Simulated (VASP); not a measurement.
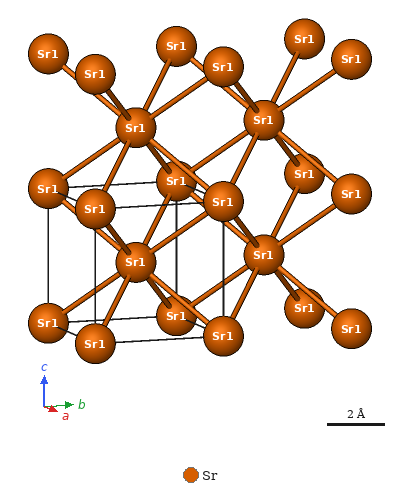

*The structure as given in the input (ball-and-stick view of the cell 2 times as large as that of the calculation, set on its symmetry axes, repeated 1 × 2 × 2, seen slightly off an axis; atoms are numbered from 1 in the order of the input).*

Near neighbours in the crystal (not all of them lie inside the picture): Sr has 8 Sr at 4.20 Å.

Efg calculation, with input and output: Sr

Sr (Im-3m, 1 atom in the cell), computed with Kohn-Sham DFT of a periodic cell, PBE, VASP PAW PBE potentials, recommended, no spin polarisation (VASP 6.6.1).

The structure derives from an entry of the Crystallography Open Database. It belongs to a series of runs on one base structure; here: datasets made for the crystal in place of LAPW.

### INCAR
```
ALGO = Fast ; EDIFF = 1E-8
ENCUT = 520 ; GGA = PE
ISIF = 2 ; ISMEAR = -1
LASPH = True ; LCHARG = False
LEFG = True ; LREAL = False
LWAVE = False ; NBANDS = 11
NELM = 100 ; PREC = Accurate
SIGMA = 0.05
```

### KPOINTS
```
k-points
0
Gamma
  12 12 12
```

### POSCAR
```
Sr
1.0
   -2.4250000000      2.4250000000      2.4250000000
    2.4250000000     -2.4250000000      2.4250000000
    2.4250000000      2.4250000000     -2.4250000000
Sr
1
Direct
    0.0000000000      0.0000000000      0.0000000000
```

Machine: 1 thread of Intel Xeon @ 2.90GHz (Ice Lake), 64 GiB of memory available, shared host.

Command:
```bash
cat potpaw_PBE.64/Sr_sv/POTCAR > POTCAR
mpirun -np 1 vasp_std > vasp.out
```

### OSZICAR
```
N       E                     dE             d eps       ncg     rms          rms(c)
DAV:   1     0.364178306207E+02    0.36418E+02   -0.47584E+03  1584   0.781E+02
DAV:   2     0.950633944169E-01   -0.36323E+02   -0.35718E+02  1843   0.150E+02
DAV:   3    -0.156132864783E+01   -0.16564E+01   -0.16393E+01  2415   0.238E+01
DAV:   4    -0.162316732069E+01   -0.61839E-01   -0.61693E-01  2046   0.423E+00
DAV:   5    -0.162489428528E+01   -0.17270E-02   -0.17269E-02  2320   0.528E-01    0.105E+01
RMM:   6    -0.162763759463E+01   -0.27433E-02   -0.66367E-03  1657   0.941E-01    0.598E+00
RMM:   7    -0.162983776503E+01   -0.22002E-02   -0.13043E-02  1746   0.138E+00    0.287E-01
RMM:   8    -0.162997422778E+01   -0.13646E-03   -0.21626E-03  2108   0.360E-01    0.721E-02
RMM:   9    -0.163005071251E+01   -0.76485E-04   -0.50680E-04  2475   0.101E-01    0.367E-02
RMM:  10    -0.163007295423E+01   -0.22242E-04   -0.76255E-05  2391   0.405E-02    0.238E-02
RMM:  11    -0.163007667329E+01   -0.37191E-05   -0.21965E-05  2450   0.214E-02    0.574E-03
RMM:  12    -0.163007696717E+01   -0.29388E-06   -0.36458E-06  2683   0.790E-03    0.643E-03
RMM:  13    -0.163007733508E+01   -0.36791E-06   -0.96058E-07  2506   0.593E-03    0.112E-03
RMM:  14    -0.163007735445E+01   -0.19375E-07   -0.46217E-07  2382   0.249E-03    0.495E-04
RMM:  15    -0.163007747905E+01   -0.12460E-06   -0.21844E-07  1995   0.166E-03    0.250E-04
RMM:  16    -0.163007746711E+01    0.11943E-07   -0.13242E-07  1698   0.102E-03    0.152E-04
RMM:  17    -0.163007747807E+01   -0.10961E-07   -0.64479E-08  1410   0.708E-04    0.197E-04
RMM:  18    -0.163007747459E+01    0.34805E-08   -0.44973E-08  1329   0.569E-04
   1 F= -.16300775E+01 E0= -.16240905E+01  d E =-.119740E-01
```

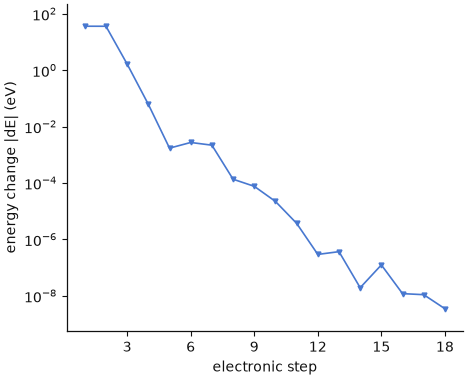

*Convergence of the self-consistent field: energy change |dE| against the electronic step.*

It takes 18 electronic steps.

### Parts of OUTCAR
```
EDIFF = 1E-8
   ENCUT = 520
   GGA = PE
   ISIF = 2
   ISMEAR = -1
   LASPH = True
   LREAL = False
   NELM = 100
   PREC = Accurate

 ion  position               nearest neighbor table
   1  0.000  0.000  0.000-

  LATTYP: Found a body centered cubic cell.
 ALAT       =     4.8500000000

  Lattice vectors:

 A1 = (  -2.4250000000,   2.4250000000,   2.4250000000)
 A2 = (   2.4250000000,  -2.4250000000,   2.4250000000)
 A3 = (   2.4250000000,   2.4250000000,  -2.4250000000)

Analysis of symmetry for initial positions (statically):
=====================================================================
 Subroutine PRICEL returns:
 Original cell was already a primitive cell.

 Routine SETGRP: Setting up the symmetry group for a
 body centered cubic supercell.

 Subroutine GETGRP returns: Found 48 space group operations
 (whereof 48 operations were pure point group operations)
 out of a pool of 48 trial point group operations.

The static configuration has the point symmetry O_h .

Analysis of symmetry for dynamics (positions and initial velocities):
=====================================================================
 Subroutine PRICEL returns:
 Original cell was already a primitive cell.

 Routine SETGRP: Setting up the symmetry group for a
 body centered cubic supercell.

 Subroutine GETGRP returns: Found 48 space group operations
 (whereof 48 operations were pure point group operations)
 out of a pool of 48 trial point group operations.

The dynamic configuration has the point symmetry O_h .

 Subroutine INISYM returns: Found 48 space group operations
 (whereof 48 operations are pure point group operations),
 and found     1 'primitive' translations

----------------------------------------------------------------------------------------

                                     Primitive cell

  volume of cell :      57.0421

  direct lattice vectors                    reciprocal lattice vectors
    -2.425000000  2.425000000  2.425000000     0.000000000  0.206185567  0.206185567
     2.425000000 -2.425000000  2.425000000     0.206185567  0.000000000  0.206185567
     2.425000000  2.425000000 -2.425000000     0.206185567  0.206185567  0.000000000

  length of vectors
     4.200223208  4.200223208  4.200223208     0.291590425  0.291590425  0.291590425

  position of ions in fractional coordinates (direct lattice)
     0.000000000  0.000000000  0.000000000

  ion indices of the primitive-cell ions
   primitive index   ion index
                 1           1

----------------------------------------------------------------------------------------

 KPOINTS: k-points

Automatic generation of k-mesh.
 Grid dimensions read from file:
 generate k-points for:   12   12   12

 Generating k-lattice:

  Cartesian coordinates                     Fractional coordinates (reciprocal lattice)
     0.000000000  0.017182131  0.017182131     0.083333333  0.000000000  0.000000000
     0.017182131  0.000000000  0.017182131     0.000000000  0.083333333  0.000000000
     0.017182131  0.017182131  0.000000000     0.000000000  0.000000000  0.083333333

  Length of vectors
     0.024299202  0.024299202  0.024299202

  Shift w.r.t. Gamma in fractional coordinates (k-lattice)
     0.000000000  0.000000000  0.000000000

 Subroutine IBZKPT returns following result:
 ===========================================

 Found     72 irreducible k-points:

 Following reciprocal coordinates:
            Coordinates               Weight
  0.000000  0.000000  0.000000      1.000000
  0.083333  0.000000  0.000000     12.000000
  0.166667  0.000000  0.000000     12.000000
  0.250000  0.000000  0.000000     12.000000
  0.333333  0.000000  0.000000     12.000000
  0.416667  0.000000  0.000000     12.000000
  0.500000  0.000000  0.000000      6.000000
  0.083333  0.083333  0.000000     24.000000
  0.166667  0.083333 -0.000000     48.000000
  0.250000  0.083333  0.000000     48.000000
  0.333333  0.083333  0.000000     48.000000
  0.416667  0.083333  0.000000     48.000000
  0.166667  0.166667  0.000000     24.000000
  0.250000  0.166667  0.000000     48.000000
  0.333333  0.166667  0.000000     48.000000
  0.416667  0.166667  0.000000     24.000000
  0.250000  0.250000  0.000000     24.000000
  0.333333  0.250000  0.000000     48.000000
  0.333333  0.333333  0.000000      8.000000
  0.083333  0.083333  0.083333      8.000000
  0.166667  0.083333  0.083333     24.000000
  0.250000  0.083333  0.083333     24.000000
  0.333333  0.083333  0.083333     24.000000
  0.416667  0.083333  0.083333     12.000000
 [... further k-points ...]
   k-points           NKPTS =     72   k-points in BZ     NKDIM =     72   number of bands    NBANDS=     11
   number of dos      NEDOS =    301   number of ions     NIONS =      1
   total plane-waves  NPLWV =  32768
   dimension x,y,z NGX =    32 NGY =   32 NGZ =   32
   dimension x,y,z NGXF=    64 NGYF=   64 NGZF=   64
   ions per type =               1
   NGX,Y,Z   is equivalent  to a cutoff of  12.67, 12.67, 12.67 a.u.
   NGXF,Y,Z  is equivalent  to a cutoff of  25.33, 25.33, 25.33 a.u.
 SYSTEM =  unknown system
   PREC   = accura    normal or accurate (medium, high low for compatibility)
   ISTART =      0    job   : 0-new  1-cont  2-samecut
   ICHARG =      2    charge: 1-file 2-atom 10-const
   ISPIN  =      1    spin polarized calculation?
   LNONCOLLINEAR =      F non collinear calculations
   LSORBIT =      F    spin-orbit coupling
   LASPH  =      T    aspherical Exc in radial PAW
   ENCUT  =  520.0 eV  38.22 Ry    6.18 a.u.   7.81  7.81  7.81*2*pi/ulx,y,z
   NELM   =    100;   NELMIN=  2; NELMDL= -5     # of ELM steps
   EDIFF  = 0.1E-07   stopping-criterion for ELM
   LREAL  =      F    real-space projection
   EDIFFG = 0.1E-06   stopping-criterion for IOM
   NSW    =      0    number of steps for IOM
   IBRION =     -1    ionic relax: 0-MD 1-quasi-New 2-CG
   NFREE  =      0    steps in history (QN), initial steepest desc. (CG)
   ISIF   =      2    stress and relaxation
   ISYM   =      2    0-nonsym 1-usesym 2-fastsym
   POTIM  = 0.5000    time-step for ionic-motion
   TEBEG  =    0.0;   TEEND  =   0.0 temperature during run
   PSTRESS=    0.0 pullay stress
   NELECT =      10.0000    total number of electrons
   NUPDOWN=      -1.0000    fix difference up-down
   EMIN   =  10.00;   EMAX   =-10.00  energy-range for DOS
   EFERMI =   0.00;   METHOD = LEGACY
   ISMEAR =    -1;   SIGMA  =   0.05  broadening in eV -4-tet -1-fermi 0-gaus
   EFERMI_NEDOS =   21; number of points for ismear=-14 and -15
   IALGO  =     68    algorithm
   IMIX   =      4    mixing-type and parameters
     AMIX     =   0.40;   BMIX     =  1.00
     AMIX_MAG =   1.60;   BMIX_MAG =  1.00
  volume/ion in A,a.u.               =      57.04       384.94
  Fermi-wavevector in a.u.,A,eV,Ry     =   0.916241  1.731445 11.422060  0.839498
  Thomas-Fermi vector in A             =   2.041074
   LORBIT       =      0    0 simple, 1 ext, 2 COOP (PROOUT), +10 PAW based schemes
   GGA     = PE    functional components
   LHFCALC =     F    Hartree Fock is set to
   AEXX    =    0.0000 exact exchange contribution
   IVDW    =     0    specifies the selected vdW correction
   LEPSILON=     F    determine dielectric tensor
   LRPA    =     F    only Hartree local field effects (RPA)
 non-spin polarized calculation
 RMM-DIIS sequential band-by-band and
  energy-cutoff  :      520.00
  volume of cell :       57.04
 maximum number of plane-waves:      1566
   NGX = 15   NGY = 15   NGZ = 15

 number of electron      10.0000000 magnetization

 Free energy of the ion-electron system (eV)
  ---------------------------------------------------
  ext. energy  EPLUGINS =         0.00000000
  ---------------------------------------------------
  free energy    TOTEN  =        -1.63007747 eV

  energy without entropy =       -1.61810352  energy(sigma->0) =       -1.62409050

 E-fermi :   1.4828     XC(G=0):  -7.2385     alpha+bet : -5.9152

 val. band max:        1.4817166663   @ k =   0.5000   0.5000   0.2500
 cond. band min:       1.4843611134   @ k =   0.5000   0.5000   0.3333
 fundamental gap:      0.0026444471
 Fermi energy:         1.4827993085

 k-point     1 :       0.0000    0.0000    0.0000
  band No.  band energies     occupation
      1     -35.2254      2.00000
      2     -17.1174      2.00000
      3     -17.1174      2.00000
      4     -17.1174      2.00000
      5      -2.1216      2.00000
      6       3.7936      0.00000
      7       3.7936      0.00000
      8       3.7936      0.00000
      9       5.0718      0.00000
     10       5.0718      0.00000
     11       9.4017      0.00000

 k-point     2 :       0.0833    0.0000    0.0000
  band No.  band energies     occupation
      1     -35.2246      2.00000
      2     -17.1293      2.00000
      3     -17.1213      2.00000
      4     -17.1173      2.00000
      5      -2.0073      2.00000
      6       3.6922      0.00000
      7       3.7213      0.00000
      8       3.9032      0.00000
      9       4.9243      0.00000
     10       5.0662      0.00000
     11       9.5243      0.00000

 k-point     3 :       0.1667    0.0000    0.0000
  band No.  band energies     occupation
      1     -35.2222      2.00000
      2     -17.1617      2.00000
      3     -17.1321      2.00000
      4     -17.1173      2.00000
      5      -1.6748      2.00000
      6       3.4105      0.00000
      7       3.4436      0.00000
      8       4.2274      0.00000
      9       4.7767      0.00000
     10       5.0710      0.00000
     11       9.6205      0.00000

 k-point     4 :       0.2500    0.0000    0.0000
  band No.  band energies     occupation
      1     -35.2190      2.00000
      2     -17.2053      2.00000
      3     -17.1467      2.00000
      4     -17.1173      2.00000
      5      -1.1562      2.00000
      6       2.8929      0.00000
      7       3.1530      0.00000
      8       4.7519      0.00000
      9       4.8338      0.00000
     10       5.1283      0.00000
     11       9.0908      0.00000

 k-point     5 :       0.3333    0.0000    0.0000
  band No.  band energies     occupation
      1     -35.2159      2.00000
      2     -17.2483      2.00000
      3     -17.1612      2.00000
      4     -17.1173      2.00000
      5      -0.5128      2.00000
      6       2.3584      0.00000
      7       2.9018      0.00000
      8       4.9367      0.00000
      9       5.2611      0.00000
     10       5.4453      0.00000
     11       8.0218      0.00000

 [... the levels of 18 k-points are left out ...]

 k-point    24 :       0.4167    0.0833    0.0833
  band No.  band energies     occupation
      1     -35.2125      2.00000
      2     -17.2786      2.00000
      3     -17.1824      2.00000
      4     -17.1284      2.00000
      5       0.7213      2.00000
      6       1.6315      0.09720
      7       2.4811      0.00000
      8       4.9673      0.00000
      9       5.5562      0.00000
     10       6.4300      0.00000
     11       6.8708      0.00000

 [... further k-points ...]

------------------------ aborting loop because EDIFF is reached ----------------------------------------

  FORCE on cell =-STRESS in cart. coord.  units (eV):
  Direction    XX          YY          ZZ          XY          YZ          ZX
  --------------------------------------------------------------------------------------
  -------------------------------------------------------------------------------------
  Total       -0.2100662     -0.2100662     -0.2100662     -0.0000000      0.0000000      0.0000000
  in kB       -5.9002653     -5.9002653     -5.9002653     -0.0000000      0.0000000      0.0000000
  external PRESSURE =      -5.9002653 kB  Pullay stress =       0.0000000 kB

 VOLUME and BASIS-vectors are now :
 -----------------------------------------------------------------------------
  energy-cutoff  :      520.00
  volume of cell :       57.04
      direct lattice vectors                 reciprocal lattice vectors
    -2.425000000  2.425000000  2.425000000     0.000000000  0.206185567  0.206185567
     2.425000000 -2.425000000  2.425000000     0.206185567  0.000000000  0.206185567
     2.425000000  2.425000000 -2.425000000     0.206185567  0.206185567  0.000000000

 POSITION                                       TOTAL-FORCE (eV/Angst)
 -----------------------------------------------------------------------------------
      0.00000      0.00000      0.00000        -0.000000      0.000000     -0.000000
 -----------------------------------------------------------------------------------
    total drift:                               -0.000000      0.000000     -0.000000

  FREE ENERGIE OF THE ION-ELECTRON SYSTEM (eV)
  ---------------------------------------------------
  free  energy   TOTEN  =        -1.6300774746 eV

  energy  without entropy=       -1.6181035210  energy(sigma->0) =       -1.62409050

 Electric field gradients (V/A^2)
---------------------------------------------------------------------
 ion       V_xx      V_yy      V_zz      V_xy      V_xz      V_yz
---------------------------------------------------------------------
   1       0.000    -0.000     0.000    -0.000    -0.000    -0.000
---------------------------------------------------------------------

 Electric field gradients after diagonalization (V/A^2)
 (convention: |V_zz| > |V_xx| > |V_yy|)
----------------------------------------------------------------------
 ion       V_xx      V_yy      V_zz     asymmetry (V_yy - V_xx)/ V_zz
----------------------------------------------------------------------
   1       0.000     0.000    -0.000       0.000
----------------------------------------------------------------------

           NMR quadrupolar parameters

 Cq : quadrupolar parameter    Cq=e*Q*V_zz/h
 eta: asymmetry parameters     (V_yy - V_xx)/ V_zz
 Q  : nuclear electric quadrupole moment in mb (millibarn)
----------------------------------------------------------------------
 ion       Cq(MHz)       eta       Q (mb)
----------------------------------------------------------------------
   1      -0.000       0.000       1.000
----------------------------------------------------------------------
```

### CONTCAR
```
Sr
   1.00000000000000
    -2.4249999999999998    2.4249999999999998    2.4249999999999998
     2.4249999999999998   -2.4249999999999998    2.4249999999999998
     2.4249999999999998    2.4249999999999998   -2.4249999999999998
  Sr
     1
Direct
     0.0000000000000000    0.0000000000000000    0.0000000000000000

  0.00000000E+00  0.00000000E+00  0.00000000E+00
```

### Key numbers

```json
{"quantity": "outcome", "value": "converged"}
{"quantity": "space group (tolerance 0.01 Å)", "value": "Im-3m (229)"}
{"quantity": "electrons treated", "value": "10"}
{"quantity": "free energy", "value": "−1.6301 eV"}
{"quantity": "Fermi energy of the self-consistent step", "value": "1.483 eV"}
{"quantity": "gap on the k-point mesh", "value": "none (metallic)"}
{"quantity": "pressure", "value": "−0.59 GPa"}
{"quantity": "largest force (length of the vector)", "value": "under 0.001 eV/Å"}
{"quantity": "wall time", "value": "26 s"}
{"quantity": "peak memory", "value": "0.19 GiB"}
```
